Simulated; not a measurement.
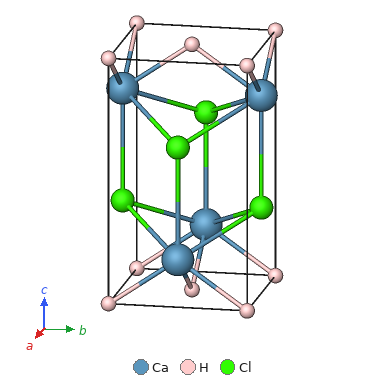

System: CaHCl, space group P4/nmm (No. 129). The picture shows the cell.

Input of the run:
```
crystal:
  lattice:
    - [3.7989686888, 0.0, 0.0]
    - [0.0, 3.7989686888, 0.0]
    - [0.0, 0.0, 6.8076490255]
  atoms:
    - { symbol: Ca, position: [0.0, 0.5, 0.1935524865] }
    - { symbol: Ca, position: [0.5, 0.0, 0.8064475135] }
    - { symbol: H, position: [0.0, 0.0, 0.0] }
    - { symbol: H, position: [0.5, 0.5, 0.0] }
    - { symbol: Cl, position: [0.0, 0.5, 0.6508967002] }
    - { symbol: Cl, position: [0.5, 0.0, 0.3491032998] }
kpoints:
  mp_grid: { grid: [6, 6, 4] }
hamiltonian:
  xc: r2scan
scf:
  occupations: { method: fixed }
dielectric: {}
```

Launched with:
```bash
dft run input.yaml --threads 2 --pin off --max-ram 18432MiB --backend cpu --events-out ev --progress --plain --runs-dir out
```

Calculation: Born effective charges by linear response at the zone centre, in units of the proton charge, Cartesian axes of the given cell; DFT, r2SCAN, plane waves, PAW. Level: r2SCAN, no spin polarisation.

periodic directions 3; potentials PAW; wave cutoff 500 eV; k mesh 6×6×4.

Predict the mean Born effective charge of each atom. The cases: Ca 1; Ca 2; H 1; H 2; Cl 1; Cl 2.

Ca 1 and Ca 2 share the largest size, 2.24 e, and the charges add up to 0.00 e. The diagonal components of each atom differ by at most 0.09 e.

```csv
atom,mean Born effective charge (e),Born charge xx (e),Born charge zz (e)
Ca 1,2.24,2.271,2.177
Ca 2,2.24,2.271,2.177
H 1,-0.94,-0.952,-0.909
H 2,-0.94,-0.952,-0.909
Cl 1,-1.30,-1.319,-1.268
Cl 2,-1.30,-1.319,-1.268
```

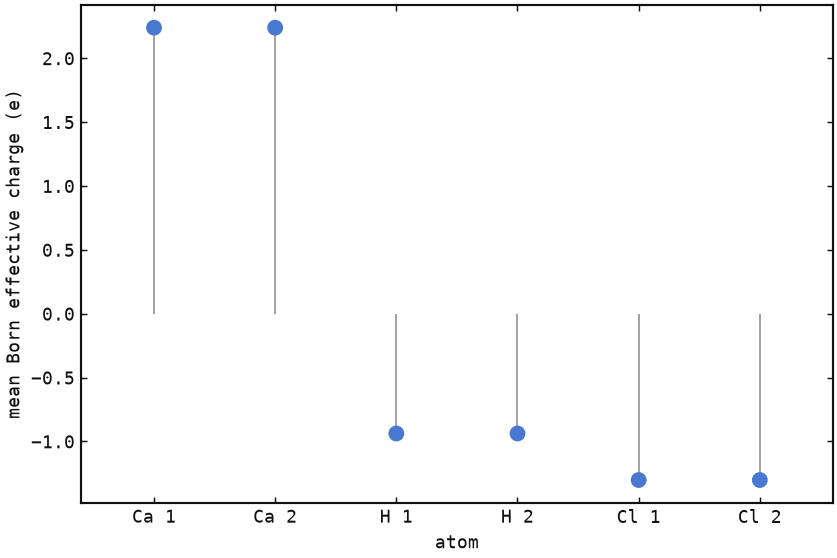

Timing: the run behind this (6 atoms in its input) took 50 s on 2 threads of AMD EPYC 7R13 (Zen 3), with a peak memory of 1.4 GiB. The host was shared with other jobs. The program was a development build.
